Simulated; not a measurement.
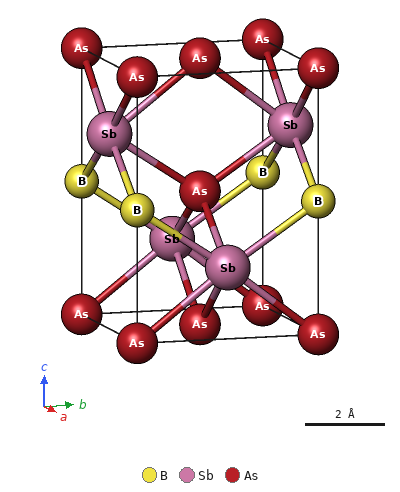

*The structure as given in the input (ball-and-stick view of the cell of the calculation, seen slightly off an axis).*

Near neighbours in the crystal (not all of them lie inside the picture): B has 4 Sb at 2.89 Å; Sb has 6 As at 2.89 to 3.03 Å and 2 B at 2.89 Å; As has 4 Sb at 2.89 to 3.03 Å.

Single-point calculation of Sb2BAs3

Sb2BAs3 (P-4m2, 6 atoms in the cell), computed with DFT PBE, scalar-relativistic, plane waves, PAW, no spin polarisation.

The structure was made by a generator, so it may or may not be a known phase. Figures and captions count atoms from 1; the log counts them from 0 in places.

What the program printed
```
Engine: dft, x86_64-unknown-linux-gnu
Pseudopotentials: kind: paw
Pseudopotential: B, paw, valence charge 3, recommended cutoff 420 eV (normal), B.paw
Pseudopotential: Sb, paw, valence charge 15, recommended cutoff 420 eV (normal), Sb.paw
Pseudopotential: As, paw, valence charge 15, recommended cutoff 420 eV (normal), As.paw
Functional definition: PBE
  parameter kappa = 0.804
  parameter beta = 0.06672455060314922
  exchange = pbe_x(kappa = kappa, mu = beta*pi^2/3)
  correlation = pbe_c(beta = beta)
Crystal: 6 atoms, lattice volume = 158.836 Å³
Basis set: ecut = 420 eV, 3059 PW (Γ), exchange–correlation on 72×72×96 points (8 copies of the dense FFT grid, shifted against one another)
Bands: 47, of which v1, the nominal top of the filled ones, is band 39 counted from 1 (38 counted from 0)
Symmetry: 8 space group operations
Space group: P-4m2 (ITA 115), of the structure as read, at distance tolerance 5.4e-5 Å
k-points: 18 of 64 (time reversal used)
Non-local potential: B, projectors of the file, l = 0: 2, l = 1: 2, l = 2: 1
Non-local potential: Sb, projectors of the file, l = 0: 2, l = 1: 2, l = 2: 2, l = 3: 2
Non-local potential: As, projectors of the file, l = 0: 2, l = 1: 2, l = 2: 3, l = 3: 1
PAW form: soft (Blöchl's): semilocal exchange-correlation on the pseudo side does not see the compensation charge
PAW one-centre angular grid: B, 110 points (default); XC on 64 Gauss nodes
PAW one-centre angular grid: Sb, 590 points (default); XC on 64 Gauss nodes
PAW one-centre angular grid: As, 590 points (default); XC on 64 Gauss nodes
Initial density: superposition of atomic densities (neutral atoms: chi_scale 0, normalization atom), corrected by the library's trained network
Initial wavefunctions: pseudopotential atomic-orbital guess
Functional: x = pbe(κ = 0.804, μ = 0.2195149727645171), c = pbe(β = 0.06672455060314922)
SCF iter   1: F=—  HF=-27687.528039 eV  |F-HF|=—  |Δ(HF+E_count)|=         —  Δρ=4.07e-3  dr2=9.74e-2  ethr=1.77e-3  ⟨swp⟩=6.4  Hψ=3126  notcnv=0
preconditioner: auto → LDOS  [metal: Δε(μ)=0.054 eV  Ē_g=7.331 eV  σ=0.100 eV  W_gap=0.29  n_scr=36 (ndim 8)  ℏωp=15.6 eV  f_vac=0.066  D(μ)=4.67/eV (n_scr^D=36)  β→1.0]
SCF iter   2: F=—  HF=-27687.513326 eV  |F-HF|=—  |Δ(HF+E_count)|=   1.47e-2  Δρ=1.31e-3  dr2=5.37e-3  ethr=1.25e-4  ⟨swp⟩=1.8  Hψ=1039  notcnv=0  defer=6
SCF iter   3: F=—  HF=-27687.512730 eV  |F-HF|=—  |Δ(HF+E_count)|=   5.96e-4  Δρ=5.44e-4  dr2=1.63e-3  ethr=6.89e-6  ⟨swp⟩=2.0  Hψ=1416  notcnv=0  defer=6
SCF iter   4: F=—  HF=-27687.512461 eV  |F-HF|=—  |Δ(HF+E_count)|=   2.69e-4  Δρ=2.80e-4  dr2=2.76e-4  ethr=2.09e-6  ⟨swp⟩=2.1  Hψ=1409  notcnv=0  defer=6
SCF iter   5: F=—  HF=-27687.512379 eV  |F-HF|=—  |Δ(HF+E_count)|=   8.24e-5  Δρ=8.18e-5  dr2=4.04e-5  ethr=3.53e-7  ⟨swp⟩=2.0  Hψ=1397  notcnv=0  defer=6
SCF iter   6: F=—  HF=-27687.512384 eV  |F-HF|=—  |Δ(HF+E_count)|=   5.64e-6  Δρ=2.01e-5  dr2=2.55e-6  ethr=5.18e-8  ⟨swp⟩=2.0  Hψ=914  notcnv=0  defer=6
SCF iter   7: F=-27687.512384 eV  HF=-27687.512384 eV  |F-HF|=6.35e-8  |Δ(HF+E_count)|=   5.32e-7  Δρ=5.05e-6  dr2=6.70e-8  ethr=1.28e-10  ⟨swp⟩=8.4  Hψ=4083  notcnv=0
SCF 1 converged in 7 iterations: F = -27687.512384 eV  dr2 = 6.70e-8
  greatest PAW one-centre occupation: 0.999 electrons in one spin orbital (limit 2), on the As atom at site 4 (counted from 0), in its partial waves of l = 2
SCF converged after 7 iterations
Free energy (F): -27687.512384 eV
Harris-Foulkes:  -27687.512384 eV  (|F-HF|=6.35e-8)
Internal energy: -27687.487144 eV  (E = F + TS)
E sigma→0 (E₀):  -27687.499764 eV
Entropy (-TS):   -0.025240 eV (-4.207 meV/atom)
Fermi energy:    7.775852 eV
--- Per-component energies (eV) ---
  E_band       = -1208.576264
  E_kinetic    = 746.056783
  E_local      = -9439.800151  (includes V_loc(G=0)·N_el)
  E_nonlocal   = -1274.661091
  E_hartree    = 4751.778374
  E_xc         = -537.851244
  E_vxc        = -456.273895  (∫ρ·V_xc dr)
  E_paw        = -14729.829068  (= ΣΔE_a)
  E_vpaw       = -287.446982  (= ΣTr[D̂ρ^β])
  E_aug_tail   = 0.000020  (compensation charges beyond the density's cutoff)
  E_ewald      = -7203.180766
  E_smearing   = -0.025240  (= −TS)
  E_closure    = 0.000000  (closes the sum)
  Σ components = -27687.512384   (vs F -27687.512384, Δ=0.00e0)
--- Forces (eV/Å), atoms counted from 1 ---
  atom   1  B      0.00000000     0.00000000     0.00000000
  atom   2  Sb    -0.00000000     0.00000000     0.36973375
  atom   3  Sb     0.00000000     0.00000000    -0.36973375
  atom   4  As     0.00000000     0.00000000     0.00000000
  atom   5  As    -0.00000000     0.00000000     0.00000000
  atom   6  As    -0.00000000     0.00000000     0.00000000
  max |Σ_I F_I| component: 5.55e-17 eV/Å
--- Stress (GPa, compression-positive) ---
       -4.721447       0.000000       0.000000
        0.000000      -4.721447       0.000000
        0.000000       0.000000      -4.121719
  P = ⅓ Tr σ = -4.5215 GPa (-45.215 kbar)
--- Band table (eV; the first three rows and the last of 18) ---
  k-point 0: bands = ["-28.3505", "-28.3505", "-28.3494", "-28.3458", "-28.3429", "-28.0995", "-28.0964", "-28.0760", "-28.0760", "-28.0655", "-28.0211", "-28.0200", "-28.0200", "-28.0160", "-28.0150", "-21.5918", "-21.5918", "-21.5900", "-21.5898", "-21.5727", "-21.5721", "-21.5674", "-21.5674", "-21.5669", "-21.5660", "-5.1362", "-3.1300", "-1.9187", "-1.6195", "0.9567", "3.2779", "3.2779", "3.6490", "5.5845", "5.5845", "5.6591", "5.7527", "6.2524", "6.2524", "6.7484", "9.2829", "9.2829", "9.7687", "9.8231", "10.0588", "10.0588", "10.1741"]
  k-point 1: bands = ["-28.3505", "-28.3505", "-28.3494", "-28.3458", "-28.3429", "-28.0995", "-28.0964", "-28.0760", "-28.0760", "-28.0653", "-28.0211", "-28.0200", "-28.0200", "-28.0160", "-28.0152", "-21.5918", "-21.5918", "-21.5900", "-21.5898", "-21.5726", "-21.5721", "-21.5675", "-21.5675", "-21.5668", "-21.5661", "-4.9849", "-3.7089", "-1.6752", "-1.1044", "0.7021", "3.1682", "3.4482", "3.4482", "4.8182", "4.8182", "6.1180", "6.1630", "7.0475", "7.0938", "7.0938", "8.9414", "8.9414", "8.9792", "9.2889", "9.6130", "10.3569", "10.3569"]
  k-point 2: bands = ["-28.3505", "-28.3505", "-28.3494", "-28.3458", "-28.3429", "-28.0995", "-28.0964", "-28.0760", "-28.0760", "-28.0652", "-28.0211", "-28.0200", "-28.0200", "-28.0160", "-28.0153", "-21.5918", "-21.5918", "-21.5900", "-21.5899", "-21.5726", "-21.5722", "-21.5675", "-21.5675", "-21.5666", "-21.5662", "-4.6808", "-4.2682", "-1.6462", "-0.1485", "0.0706", "2.7590", "3.8237", "3.8237", "4.1505", "4.1505", "6.5450", "6.8517", "7.4246", "7.9610", "7.9610", "8.1604", "8.2666", "8.2666", "8.6028", "9.0684", "11.1479", "11.1479"]
  k-point 17: bands = ["-28.3505", "-28.3505", "-28.3494", "-28.3457", "-28.3428", "-28.0994", "-28.0965", "-28.0760", "-28.0760", "-28.0651", "-28.0210", "-28.0201", "-28.0201", "-28.0160", "-28.0153", "-21.5936", "-21.5918", "-21.5884", "-21.5884", "-21.5729", "-21.5729", "-21.5682", "-21.5679", "-21.5648", "-21.5648", "-2.9545", "-2.8733", "-2.7723", "-1.8948", "-1.8948", "1.2521", "2.9219", "2.9219", "4.9120", "5.3279", "5.9798", "6.1618", "7.3600", "7.3600", "9.5166", "9.5166", "9.9164", "9.9164", "10.1963", "10.1963", "11.5797", "11.7556"]
```

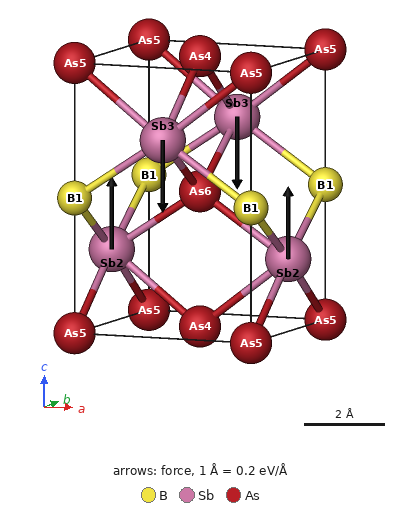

*Forces on the atoms as black arrows (ball-and-stick view of the cell of the calculation, seen slightly off an axis; atoms are numbered from 1 in the order of the input).*

The largest act on Sb2, Sb3 (0.37 eV/Å). The geometry is not a stationary point of this energy.

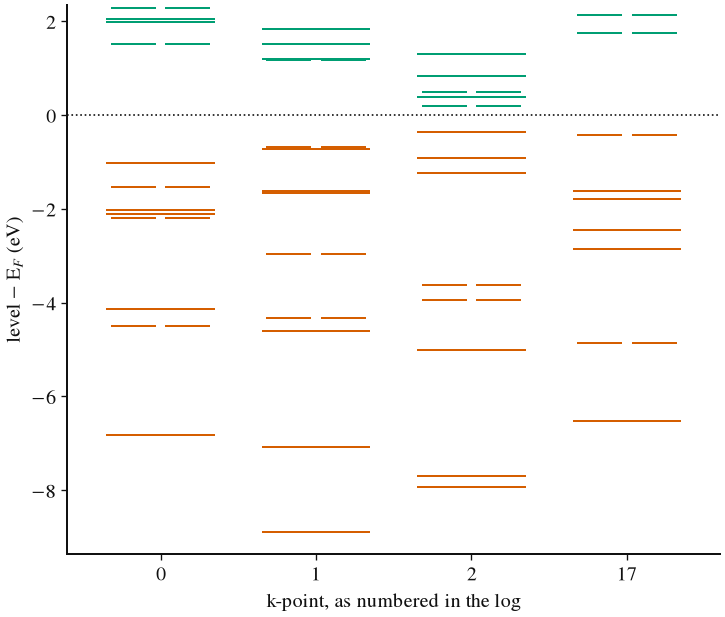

*Kohn–Sham levels near the Fermi level (dotted) at the few k-points that the log prints; levels within 0.02 eV of each other stand side by side.*

The system is metallic on the full mesh.

This output came from the following input.

The input
```yaml
crystal:
  lattice:
    - [4.81362496, 0.0, 0.0]
    - [0.0, 4.81362496, 0.0]
    - [0.0, 0.0, 6.85496024]
  atoms:
    - { symbol: B, position: [0.0, 0.0, 0.5] }
    - { symbol: Sb, position: [0.0, 0.5, 0.26791] }
    - { symbol: Sb, position: [0.5, 0.0, 0.73209] }
    - { symbol: As, position: [0.5, 0.5, 0.0] }
    - { symbol: As, position: [0.0, 0.0, 0.0] }
    - { symbol: As, position: [0.5, 0.5, 0.5] }
basis:
  ecutwfc: 420
kpoints:
  mp_grid: { grid: [4, 4, 4] }
hamiltonian:
  xc: pbe
scf:
  occupations: { method: gaussian, width: 0.1 }
  lower_state_search: "off"
output:
  forces: true
  stress: true
  eigenvalues: true
```

Command:
```bash
dft run input.yaml --threads 1 --pin off --max-ram 2560MiB --backend cpu --events-out ev --progress --plain --runs-dir out
```

Summary

| quantity | value |
| --- | --- |
| outcome | converged |
| space group (tolerance 0.01 Å) | P-4m2 (115) |
| electrons treated | 78 |
| free energy | −27687.5124 eV |
| Fermi energy | 7.776 eV |
| gap on the k-point mesh | none (metallic) |
| pressure | −4.52 GPa |
| largest force (length of the vector) | 0.370 eV/Å |
| hardware | 1 thread of Intel Xeon @ 2.70GHz, 189 GiB of memory available, shared host |
| wall time | 10 s |
| peak memory | 0.44 GiB |
